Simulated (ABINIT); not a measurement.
A series of runs on ZnSe (Stilleite).

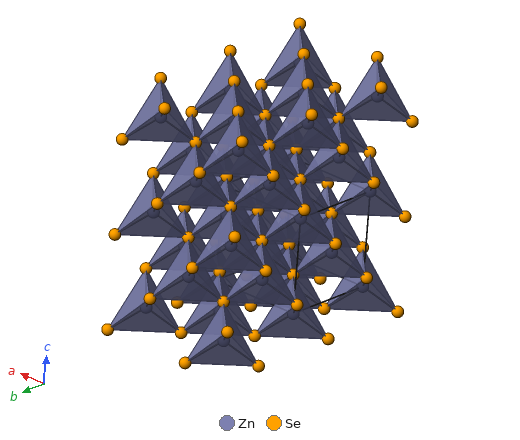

The structure (zinc blue, selenium orange). 1×2×2 conventional cells are drawn. Some periodic images of atoms are drawn too.

It takes space group F-43m (No. 216, cubic). Conventional cell: a = 5.668 Å, b = 5.668 Å, c = 5.668 Å, α = 90.00°, β = 90.00°, γ = 90.00°. Zn has 4 Se at 2.45 Å nearest. Nearest to Se lie 4 Zn at 2.45 Å. Farther neighbours and most contacts between anions are not listed.

```cif
data_structure
_symmetry_space_group_name_H-M 'P 1'
_symmetry_Int_Tables_number 1
_cell_length_a 4.0076
_cell_length_b 4.0076
_cell_length_c 4.0076
_cell_angle_alpha 60.000
_cell_angle_beta 60.000
_cell_angle_gamma 60.000
_cell_volume 45.51
loop_
_atom_site_label
_atom_site_type_symbol
_atom_site_fract_x
_atom_site_fract_y
_atom_site_fract_z
_atom_site_occupancy
Zn1 Zn 0.00000 0.00000 0.00000 1
Se2 Se 0.25000 0.25000 0.25000 1
```

The cell and positions come from the Crystallography Open Database and are kept as given unless a step says otherwise.

One G0W0 run on LDA (4×4×4 mesh, 119 bands, screening to 130.6 eV, Godby-Needs plasmon pole) corrected all points of the mesh. The rows give the lowest empty level at some of them and its correction, each set counted from its own valence top. Program: ABINIT 10.8.3.

| k point | LDA level (eV) | correction (eV) |
| --- | --- | --- |
| Γ | 1.028 | 0.962 |
| (0.500, 0.000, 0.000) | 2.352 | 0.926 |
| (0.250, 0.000, 0.000) | 2.556 | 0.957 |
| (0.500, 0.250, 0.000) | 3.6 | 0.833 |
| (0.250, 0.250, 0.000) | 3.797 | 0.950 |
| (-0.250, 0.250, 0.000) | 3.993 | 1.022 |
| (-0.250, 0.500, 0.250) | 5.348 | 0.751 |

Fit the values against the LDA level by a straight line and predict the withheld point, (0.500, 0.500, 0.000) (LDA level = 2.814). How good is the prediction?

Least squares: the means are x = 3.239 and y = 0.915 eV; Σ(x − x̄)(y − ȳ) = -0.4191 and Σ(x − x̄)² = 11.6, so the slope is -0.03612.

correction: 1.032 −0.0361 x eV, with an r.m.s. residual of 0.071 eV. It predicts 0.930 eV; the run gave 0.622 eV, a miss of −0.308 eV, 77 % of the range of the series. The form is too simple for this series.

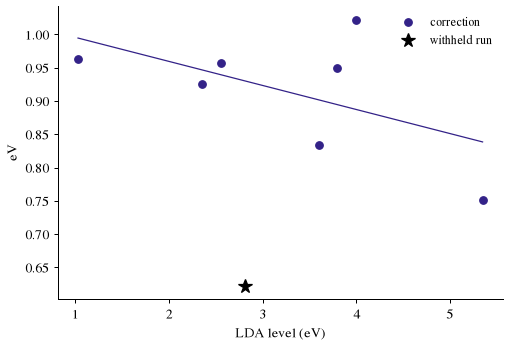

The fit and the withheld run.

A rigid shift has slope zero. Here the lowest empty band is squeezed by 3.6 %, and over these points the correction spans 0.40 eV. The scatter about the line shows that the correction follows the character of each state, not its energy alone.

Limits: not at the basis limit; no spin-orbit coupling; coarse k mesh.

Measured cost of this study's runs, whether or not they are used above (ABINIT, LDA, ZnSe, 2 atoms, cutoff 48 Ha), all on 4 MPI ranks of Arm Neoverse V2, shared host:

| run | k-mesh | bands | screening cutoff | frequencies | wall time |
| --- | --- | --- | --- | --- | --- |
| SCF | 6×6×6 | – | – | – | 22 s |
| states at fixed density | 4×4×4 | 129 | – | – | 36 s |
| screening | 4×4×4 | 119 | 4.8 Ha | plasmon pole | 43 s |
| G0W0 self-energy | 4×4×4 | 119 | 4.8 Ha | plasmon pole | 2.3 min |

Each time is that of one step. Some steps read the files of earlier runs, which need not all be listed here.

[Paths, hosts, dates, memory and timing lines, banners, echoed tables and standing remarks are left out of the program output.]

[Logs are printed without paths, hosts, clocks, repeated set-up lines and the standing remarks that a program may print on its own settings, such as how far it seeks lower states.]

[Runs of the session that timed out or met a known fault of the program may be left out.]

[Hosts, paths, dates, database ids (printed as entryN), source tags and the programs' standing remarks are cut or masked in the printed files.]

[G0W0 gaps are taken among the corrected bands and points alone; a level outside them can change the order at an edge.]

[Where the unnamed code stands beside ABINIT at settings called matched, ABINIT's density can come from a denser mesh and the files from another edition; pairs whose starting gaps differed by over 0.03 eV were left out, so agreement reads better than it is.]
